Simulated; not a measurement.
# Screened interactions in CuS (F-43m)

How strongly is the local Coulomb interaction screened in CuS (F-43m)?

Main program and level: unnamed code; non-magnetic LDA, then constrained RPA, plane waves, PAW.

**1. The starting structure**

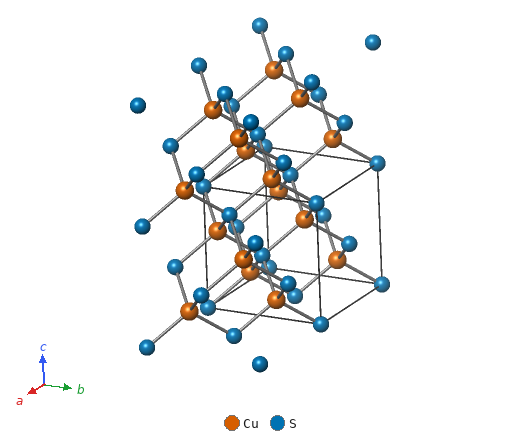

The starting structure, seen slightly off an axis (copper orange, sulfur blue). 2×1×2 cells are drawn. This picture shows the conventional cell, with its axes. Bonds to atoms that aren't drawn are left out. Some periodic images of atoms are drawn too.

The cell and positions are those that the Materials Project relaxed with its own functionals (PBE, PBE+U or r2SCAN), kept fixed. The default PAW set here is soft_2. Its files were made with PBE.

**2. LDA bands and orbital weights**

This step: DFT, LDA, plane waves, PAW.

input.yaml reads:

```yaml
crystal:
  lattice:
    - [-2.58003011, -2.58003011, 0.0]
    - [-2.58003011, 0.0, -2.58003011]
    - [0.0, -2.58003011, -2.58003011]
  atoms:
    - { symbol: Cu, position: [0.25, 0.25, 0.25] }
    - { symbol: S, position: [0.0, 0.0, 0.0] }
kpoints:
  mp_grid: { grid: [12, 12, 12] }
  band_path:
    path:
      - [[0.0, 0.0, 0.0], [-0.5, -0.5, 0.0], [-0.375, -0.375, 0.25]]
      - [[-0.375, 0.0, 0.375], [0.0, 0.0, 0.0], [0.0, 0.0, 0.5], [-0.5, -0.25, 0.25], [-0.5, -0.5, 0.0]]
    npoints: 10
hamiltonian:
  xc: lda
scf:
  occupations: { method: gaussian, width: 0.08 }
  n_extra_bands: 19
  max_iter: 150
output:
  eigenvalues: true
  forces: true
  stress: true
  fatbands: true
  write_density: true
  write_potential: true
  elf: true
  volumetric_format: npy
```

Command:

```console
$ dft run input.yaml --threads 4 --pin off --max-ram 9216MiB --backend cpu --events-out ev --progress --plain --runs-dir out
```

Numbers of over 12 decimals in the logs are rounded to 6 here.

The log of the run:

```text
scf.n_extra_bands = 19 over 13 filled bands (N_el = 25.0): the run solves 32 bands
Engine: dft, aarch64-unknown-linux-gnu
Pseudopotentials: kind: paw
Pseudopotential: Cu, paw, valence charge 19, recommended cutoff 420 eV (normal), Cu.paw
Pseudopotential: S, paw, valence charge 6, recommended cutoff 420 eV (normal), S.paw
Functional definition: SPW92
  exchange = slater_x
  correlation = pw_c
Crystal: 2 atoms, lattice volume = 34.348 Å³
Basis set: ecut = 420 eV, 645 PW (Γ)
Bands: 32, of which v1, the nominal top of the filled ones, is band 13 counted from 1 (12 counted from 0)
Symmetry: 24 space group operations
Space group: F-43m (ITA 216), of the structure as read, at distance tolerance 3.3e-5 Å
k-points: 72 of 1728 (time reversal used)
Non-local potential: Cu, projectors of the file, l = 0: 3, l = 1: 2, l = 2: 3, l = 3: 1
Non-local potential: S, projectors of the file, l = 0: 2, l = 1: 2, l = 2: 2
PAW form: soft (Blöchl's): semilocal exchange-correlation on the pseudo side does not see the compensation charge
PAW frozen core: Cu, regenerated for the run's functional, and the local potential with it (the file was generated under x = pbe(κ = 0.804, μ = 0.219515), c = pbe(β = 0.066725))
PAW frozen core: S, regenerated for the run's functional, and the local potential with it (the file was generated under x = pbe(κ = 0.804, μ = 0.219515), c = pbe(β = 0.066725))
PAW one-centre angular grid: Cu, 590 points (default); XC on 64 Gauss nodes
PAW one-centre angular grid: S, 110 points (default); XC on 64 Gauss nodes
Initial density: superposition of atomic densities (neutral atoms: chi_scale 0, normalization atom), corrected by the library's trained network
Initial wavefunctions: pseudopotential atomic-orbital guess
Functional: x = slater, c = lda
SCF iter   1: F=—  HF=-7425.697869 eV  |F-HF|=—  |Δ(HF+E_count)|=         —  Δρ=1.14e-2  dr2=2.24e-2  ethr=1.77e-3  ⟨swp⟩=5.0  Hψ=10549  notcnv=0  defer=545
preconditioner: auto → LDOS  [metal: Δε(μ)=0.027 eV  Ē_g=23.270 eV  σ=0.080 eV  W_gap=0.19  n_scr=14 (ndim 8)  ℏωp=26.1 eV  f_vac=0.049  D(μ)=1.47/eV (n_scr^D=14)  β→1.0]
SCF iter   2: F=—  HF=-7425.704596 eV  |F-HF|=—  |Δ(HF+E_count)|=   6.73e-3  Δρ=1.63e-2  dr2=4.70e-2  ethr=8.95e-5  ⟨swp⟩=2.0  Hψ=4241  notcnv=0  defer=942
SCF iter   3: F=—  HF=-7425.690153 eV  |F-HF|=—  |Δ(HF+E_count)|=   1.44e-2  Δρ=1.09e-3  dr2=2.32e-4  ethr=8.95e-5  ⟨swp⟩=2.0  Hψ=2653  notcnv=0  defer=942
SCF iter   4: F=—  HF=-7425.690082 eV  |F-HF|=—  |Δ(HF+E_count)|=   7.07e-5  Δρ=1.34e-4  dr2=4.03e-6  ethr=9.26e-7  ⟨swp⟩=2.2  Hψ=2229  notcnv=0  defer=895
SCF iter   5: F=—  HF=-7425.690077 eV  |F-HF|=—  |Δ(HF+E_count)|=   4.92e-6  Δρ=1.22e-4  dr2=3.55e-6  ethr=1.61e-8  ⟨swp⟩=1.0  Hψ=1361  notcnv=0  defer=895
SCF iter   6: F=—  HF=-7425.690077 eV  |F-HF|=—  |Δ(HF+E_count)|=   5.82e-7  Δρ=5.57e-5  dr2=7.05e-7  ethr=1.42e-8  ⟨swp⟩=1.0  Hψ=1361  notcnv=0  defer=895
SCF iter   7: F=-7425.690076 eV  HF=-7425.690076 eV  |F-HF|=2.68e-10  |Δ(HF+E_count)|=   1.43e-7  Δρ=2.15e-6  dr2=6.30e-10  ethr=4.00e-10  ⟨swp⟩=11.4  Hψ=15405  notcnv=0
SCF 1 converged in 7 iterations: F = -7425.690076 eV  dr2 = 6.30e-10
  greatest PAW one-centre occupation: 1.000 electrons in one spin orbital (limit 2), on the Cu atom at site 0 (counted from 0), in its partial waves of l = 0
NSCF: frozen V_eff on 62 k-points
SCF converged after 7 iterations
Free energy (F): -7425.690076 eV
Harris-Foulkes:  -7425.690076 eV  (|F-HF|=2.68e-10)
Internal energy: -7425.685330 eV  (E = F + TS)
E sigma→0 (E₀):  -7425.687703 eV
Entropy (-TS):   -0.004747 eV (-2.373 meV/atom)
Fermi energy:    8.198195 eV
--- Per-component energies (eV) ---
  E_band       = -505.924838
  E_kinetic    = 406.085682
  E_local      = -5551.604461  (includes V_loc(G=0)·N_el)
  E_nonlocal   = 421.993914
  E_hartree    = 2436.838003
  E_xc         = -184.942724
  E_vxc        = -202.782471  (∫ρ·V_xc dr)
  E_paw        = -2159.832377  (= ΣΔE_a)
  E_vpaw       = -453.291839  (= ΣTr[D̂ρ^β])
  E_aug_tail   = 0.000225  (compensation charges beyond the density's cutoff)
  E_ewald      = -2794.826449
  E_core_change = 0.602858  (= ΣΔE_core)
  E_smearing   = -0.004747  (= −TS)
  E_closure    = -0.000000  (closes the sum)
  Σ components = -7425.690076   (vs F -7425.690076, Δ=0.00e0)
--- Forces (eV/Å), atoms counted from 1 ---
  atom   1  Cu     0.00000000    -0.00000000     0.00000000
  atom   2  S      0.00000000    -0.00000000     0.00000000
  max |Σ_I F_I| component: 8.90e-17 eV/Å
--- Stress (GPa, compression-positive) ---
       -5.169504       0.000000       0.000000
       -0.000000      -5.169504       0.000000
       -0.000000       0.000000      -5.169504
  P = ⅓ Tr σ = -5.1695 GPa (-51.695 kbar)
--- Band table (eV; the first three rows and the last of 72) ---
  k-point 0: bands = [... 9 lower, 5.5001, 9.4894, 9.4894, 9.4894, 11.5357, 15.3059, 15.3059, 15.3059, ... 15 higher]
  k-point 1: bands = [... 9 lower, 5.4955, 8.9704, 9.4012, 9.4012, 11.9676, 15.2591, 15.4486, 15.4486, ... 15 higher]
  k-point 2: bands = [... 9 lower, 5.4881, 8.0121, 9.1733, 9.1733, 12.5829, 15.3661, 15.7721, 15.7721, ... 15 higher]
  k-point 71: bands = [... 9 lower, 5.6307, 5.7649, 6.0488, 6.9587, 14.5326, 15.7791, 16.8993, 17.0613, ... 15 higher]
```

Elapsed: 3.4 s, on 4 threads of Arm Neoverse V1, shared host; peak memory 0.38 GiB.

Numbers from this step:

| Quantity | Value |
| --- | --- |
| pressure | -5.170 GPa |

Electronic bands along the path, in eV, zero at the Fermi level:

| point | band 10 | band 11 | band 12 | band 13 | band 14 | band 15 |
| --- | --- | --- | --- | --- | --- | --- |
| Γ | -2.70 | 1.29 | 1.29 | 1.29 | 3.34 | 7.11 |
| X | -2.50 | -2.28 | -1.56 | -1.56 | 4.03 | 5.12 |
| U | -2.63 | -2.33 | -1.79 | -0.98 | 4.90 | 7.04 |
| jump to K | -2.63 | -2.33 | -1.79 | -0.98 | 4.90 | 7.04 |
| Γ | -2.70 | 1.29 | 1.29 | 1.29 | 3.34 | 7.11 |
| L | -2.63 | -2.49 | 0.12 | 0.12 | 4.49 | 7.66 |
| W | -2.57 | -2.43 | -2.15 | -1.24 | 6.33 | 7.58 |
| X | -2.50 | -2.28 | -1.56 | -1.56 | 4.03 | 5.12 |

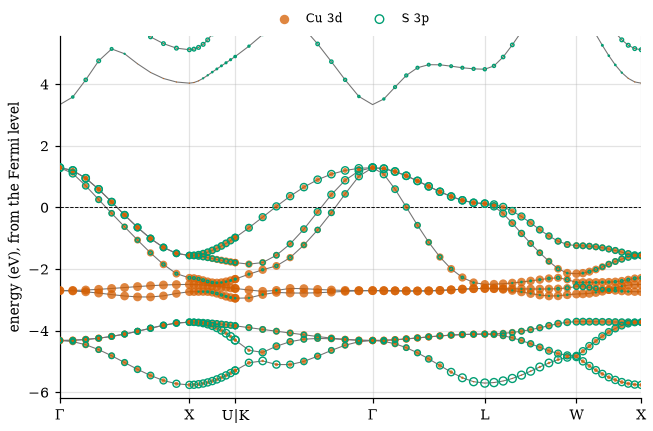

Electronic bands along the path; dots are coloured as in the legend, and their area grows with the weight.

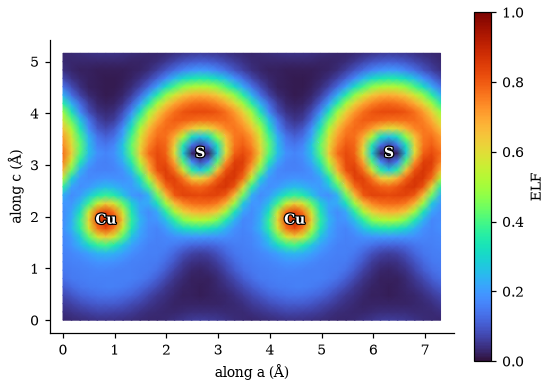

ELF in the ac plane of a cell with a along [110], b along [-110] and c along [001] of the cube at fractional y = 0.000, with atoms of Cu and S within 0.2 Å of it. It is the smooth field of the valence electrons, not physical close to the nuclei. The map starts off the cell's origin, so that atoms lie inside it.

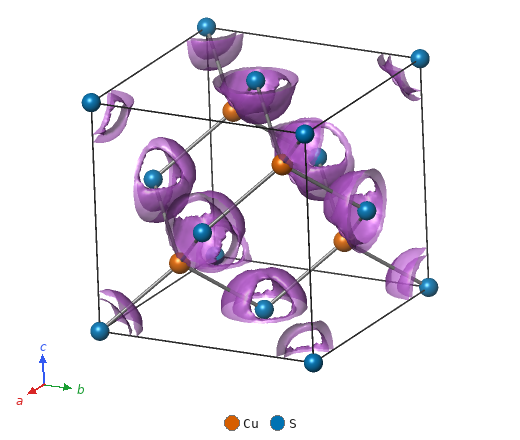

Surface of ELF = 0.81. Bonds to atoms that aren't drawn are left out.

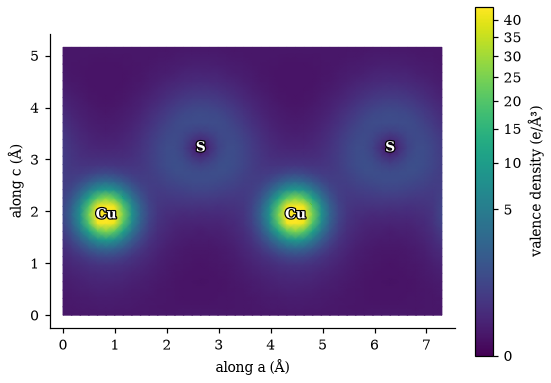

Valence density in the ac plane of a cell with a along [110], b along [-110] and c along [001] of the cube at fractional y = 0.000, with atoms of Cu and S within 0.2 Å of it. It is the smooth field of the valence electrons, not physical close to the nuclei. The map starts off the cell's origin, so that atoms lie inside it. The colour scale is stretched toward low values.

**3. Constrained RPA: Cu d, bands v5 to v1, 6×6×6 mesh, medium accuracy**

Constrained RPA screens the interaction with every transition except those inside the target bands, which a later many-body model would treat itself.

This step: constrained RPA on LDA, plane waves, PAW.

input.yaml, the sections that differ from step 2:

```yaml
kpoints:
  mp_grid: { grid: [12, 12, 12] }
output:
  crpa:
    kmesh: [6, 6, 6]
    target_bands: [v5, v1]
    projections: [{ species: Cu, l: d, shell: 3 }]
  local_orbitals:
    kmesh: [6, 6, 6]
    orbitals: [{ species: Cu, l: d, shell: 3 }]
    window: { bands: [v5, v1] }
    seedname: lo
# crystal, hamiltonian, scf: as in step 2
```

The log of the run:

```text
[...]
Crystal: 2 atoms, lattice volume = 34.348 Å³
Basis set: ecut = 420 eV, 645 PW (Γ)
Bands: 32, of which v1, the nominal top of the filled ones, is band 13 counted from 1 (12 counted from 0)
Symmetry: 24 space group operations
[...]
k-points: 72 of 1728 (time reversal used)
[...]
SCF iter   1: F=—  HF=-7425.697870 eV  |F-HF|=—  |Δ(HF+E_count)|=         —  Δρ=1.14e-2  dr2=2.24e-2  ethr=1.77e-3  ⟨swp⟩=5.0  Hψ=10549  notcnv=0  defer=545
[...]
SCF iter   7: F=-7425.690076 eV  HF=-7425.690076 eV  |F-HF|=2.44e-10  |Δ(HF+E_count)|=   1.43e-7  Δρ=2.13e-6  dr2=6.20e-10  ethr=4.00e-10  ⟨swp⟩=6.5  Hψ=11415  notcnv=0
SCF 1 converged in 7 iterations: F = -7425.690076 eV  dr2 = 6.20e-10
[...]
NSCF: frozen V_eff on 19 k-points
[...]
cRPA screening: q 1/216
cRPA screening: q 2/216
cRPA screening: q 10/216 (q-point 3)
cRPA screening: q 18/216 (q-point 4)
cRPA screening: q 22/216 (q-point 8)
cRPA screening: q 28/216 (q-point 9)
cRPA screening: q 52/216 (q-point 10)
cRPA screening: q 76/216 (q-point 11)
cRPA screening: q 100/216 (q-point 12)
cRPA screening: q 112/216 (q-point 15)
cRPA screening: q 118/216 (q-point 16)
cRPA screening: q 142/216 (q-point 17)
cRPA screening: q 154/216 (q-point 22)
cRPA screening: q 157/216 (q-point 52)
cRPA screening: q 181/216 (q-point 53)
cRPA screening: q 205/216 (q-point 59)
SCF converged after 7 iterations
Free energy (F): -7425.690076 eV
[...]
Internal energy: -7425.685330 eV  (E = F + TS)
E sigma→0 (E₀):  -7425.687703 eV
Entropy (-TS):   -0.004747 eV (-2.373 meV/atom)
Fermi energy:    8.198195 eV
[...]
--- Band table (eV; the first three rows and the last of 72) ---
  k-point 0: bands = [... 9 lower, 5.5001, 9.4894, 9.4894, 9.4894, 11.5357, 15.3059, 15.3059, 15.3059, ... 15 higher]
  k-point 1: bands = [... 9 lower, 5.4955, 8.9704, 9.4012, 9.4012, 11.9676, 15.2591, 15.4486, 15.4486, ... 15 higher]
  k-point 2: bands = [... 9 lower, 5.4881, 8.0121, 9.1733, 9.1733, 12.5829, 15.3661, 15.7721, 15.7721, ... 15 higher]
  k-point 71: bands = [... 9 lower, 5.6307, 5.7649, 6.0488, 6.9587, 14.5326, 15.7791, 16.8993, 17.0613, ... 15 higher]
--- cRPA (band scheme, projected local orbitals): target bands 9..13 (1-based), 5 Wannier function(s), 6×6×6 mesh, 26 bands' worth read of 31 solved, ecut_chi 136.0 eV, v(q+G=0) probe_charge, pair densities all_electron ---
  bands read: the sum over 26 bands ends inside a degenerate multiplet in 12 slots, whose members it reads at an even weight; the widest, k=0: bands 25 to 27 (counted from 1) at 2/3 each
  χ-basis size per q: N_G = 116..137
  window electrons = 9.0000, filled by tetrahedron_uncorrected; constrained ε̄⁻¹(q = 0, 0) head = 0.230789; min gauge Gram eig = 0.3021
  Kanamori averages over each shell's own Wannier functions (sites counted from 0, functions from 1):
    Site 0, 3D, 5 of 5 d orbitals (Wannier functions 1, 2, 3, 4, 5; wannier90's mr 1, 2, 3, 4, 5):
      screened: U = 4.5892 eV, U' = 3.6582 eV, J = 0.4548 eV
      screened d-shell averages: U_bar = F0 = 3.8444 eV, J_bar = 0.6410 eV
      screened, to within: U = 1.6e-2 eV, U' = 1.5e-2 eV, J = 6.8e-4 eV
      screened d-shell averages, to within: U_bar = 1.4e-2 eV, J_bar = 1.1e-3 eV
      bare: V = 17.9957 eV, V' = 16.6053 eV, J = 0.5846 eV
      bare d-shell averages: V_bar = F0 = 16.8834 eV, J_bar = 0.8627 eV
  Hermiticity witness max|P − P†| over intra, direct and exchange elements: 1.73e-14 eV (screened), 3.35e-18 eV (bare)
  Reality witness max|Im| over intra, direct and exchange elements: 3.22e-12 eV (screened), 4.99e-13 eV (bare)
```

The job ended after 2.9 min (4 threads; peak memory 0.5 GiB; 11 min of CPU time).

This step gave:

| Property | Result |
| --- | --- |
| U | 4.589 eV |
| U prime (inter-orbital) | 3.658 eV |
| J | 0.4548 eV |
| bare V | 18.00 eV |
| bare J | 0.5846 eV |
| stated bound on U | 0.01522 eV |
| U over bare V | 0.2550 |
| electrons in the window | 9.000 |
| head of the constrained inverse dielectric matrix | 0.2308 |
| least eigenvalue of the projection's overlap | 0.3021 |
| target functions | 5 |
| bands in the sums | 26 |
| r.m.s. miss of the model bands | 0.01193 eV |
| width of the target bands | 4.237 eV |
| weight of the projected orbitals in the window | 0.7132 |

On the Cu d shell, screening brings the on-site interaction from 18.0 eV down to U = 4.59 eV.

Kanamori averages over each shell's functions. Crpa shells, by row:

| site | element | shell | orbitals | U (eV) | U' (eV) | J (eV) | bare V (eV) | bare V' (eV) | bare J (eV) | bound on U (eV) |
| --- | --- | --- | --- | --- | --- | --- | --- | --- | --- | --- |
| 1 | Cu | 3D | 5 | 4.589 | 3.658 | 0.4548 | 18 | 16.61 | 0.5846 | 0.01522 |

Density-density elements U_iijj, eV. U matrix, by row:

| orbital | Cu1 dz2 | Cu1 dxz | Cu1 dyz | Cu1 dx2-y2 | Cu1 dxy |
| --- | --- | --- | --- | --- | --- |
| Cu1 dz2 | 5.811 | 3.923 | 3.923 | 4.331 | 3.591 |
| Cu1 dxz | 3.923 | 3.775 | 3.126 | 3.702 | 3.126 |
| Cu1 dyz | 3.923 | 3.126 | 3.775 | 3.702 | 3.126 |
| Cu1 dx2-y2 | 4.331 | 3.702 | 3.702 | 5.811 | 4.034 |
| Cu1 dxy | 3.591 | 3.126 | 3.126 | 4.034 | 3.775 |

Exchange elements U_ijji, eV. J matrix, by row:

| orbital | Cu1 dz2 | Cu1 dxz | Cu1 dyz | Cu1 dx2-y2 | Cu1 dxy |
| --- | --- | --- | --- | --- | --- |
| Cu1 dz2 | - | 0.362 | 0.362 | 0.74 | 0.555 |
| Cu1 dxz | 0.362 | - | 0.416 | 0.491 | 0.416 |
| Cu1 dyz | 0.362 | 0.416 | - | 0.491 | 0.416 |
| Cu1 dx2-y2 | 0.74 | 0.491 | 0.491 | - | 0.298 |
| Cu1 dxy | 0.555 | 0.416 | 0.416 | 0.298 | - |

Projected local orbitals of the target window. The electronic bands at the labelled points (eV, zero at the Fermi level; # counts the bands kept):

| point | #2 | #3 | #4 | #5 |
| --- | --- | --- | --- | --- |
| Γ | -2.70 | 1.29 | 1.29 | 1.29 |
| X | -2.50 | -2.28 | -1.56 | -1.56 |
| U | -2.61 | -2.33 | -1.77 | -0.99 |
| jump to K | -2.61 | -2.33 | -1.77 | -0.99 |
| Γ | -2.70 | 1.29 | 1.29 | 1.29 |
| L | -2.63 | -2.49 | 0.12 | 0.12 |
| W | -2.57 | -2.44 | -2.15 | -1.23 |
| X | -2.50 | -2.28 | -1.56 | -1.56 |

The same for Kohn-Sham, solved directly:

| point | #2 | #3 | #4 | #5 |
| --- | --- | --- | --- | --- |
| Γ | -2.70 | 1.29 | 1.29 | 1.29 |
| X | -2.50 | -2.28 | -1.56 | -1.56 |
| U | -2.63 | -2.33 | -1.79 | -0.98 |
| K | -2.63 | -2.33 | -1.79 | -0.98 |
| Γ | -2.70 | 1.29 | 1.29 | 1.29 |
| L | -2.63 | -2.49 | 0.12 | 0.12 |
| W | -2.57 | -2.43 | -2.15 | -1.24 |
| X | -2.50 | -2.28 | -1.56 | -1.56 |

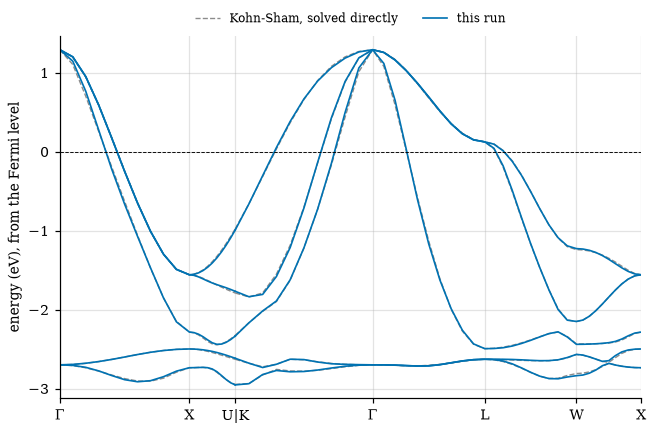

Electronic bands along the path; dashed: Kohn-Sham, solved directly.

Onsite levels, by row:

| orbital | level less Fermi level (eV) |
| --- | --- |
| Cu1 dz2 | -2.258 |
| Cu1 dxz | -1.34 |
| Cu1 dyz | -1.34 |
| Cu1 dx2-y2 | -2.258 |
| Cu1 dxy | -1.34 |

Largest distinct elements between sites. Hoppings, by row:

| from | to | cell | distance (Å) | t (eV) |
| --- | --- | --- | --- | --- |
| Cu1 dxz | Cu1 dxz | -1 0 0 | 3.649 | 0.2484 |
| Cu1 dz2 | Cu1 dxy | 1 0 0 | 3.649 | -0.1802 |
| Cu1 dyz | Cu1 dx2-y2 | 0 1 0 | 3.649 | -0.1746 |
| Cu1 dyz | Cu1 dxy | 0 1 0 | 3.649 | 0.1741 |
| Cu1 dyz | Cu1 dz2 | 0 -1 1 | 3.649 | -0.1675 |
| Cu1 dxz | Cu1 dx2-y2 | -1 0 1 | 3.649 | -0.1561 |
| Cu1 dxy | Cu1 dz2 | 0 0 -1 | 3.649 | 0.1349 |
| Cu1 dyz | Cu1 dyz | 1 -1 0 | 3.649 | 0.1274 |
| Cu1 dxy | Cu1 dx2-y2 | 0 1 0 | 3.649 | -0.1156 |
| Cu1 dz2 | Cu1 dxz | 0 1 0 | 3.649 | 0.0901 |
| Cu1 dx2-y2 | Cu1 dx2-y2 | 1 0 0 | 3.649 | -0.0689 |
| Cu1 dyz | Cu1 dx2-y2 | 1 0 0 | 3.649 | -0.059 |

[end of part 1 of 2]

[Paths, hosts, dates, memory and timing lines, banners, echoed tables and standing remarks are left out of the program output.]

[Logs are printed without paths, hosts, clocks, repeated set-up lines and the standing remarks that a program may print on its own settings, such as how far it seeks lower states.]

[Runs of the session that timed out or met a known fault of the program may be left out.]

[Hosts, paths, dates, database ids (printed as entryN), source tags and the programs' standing remarks are cut or masked in the printed files.]
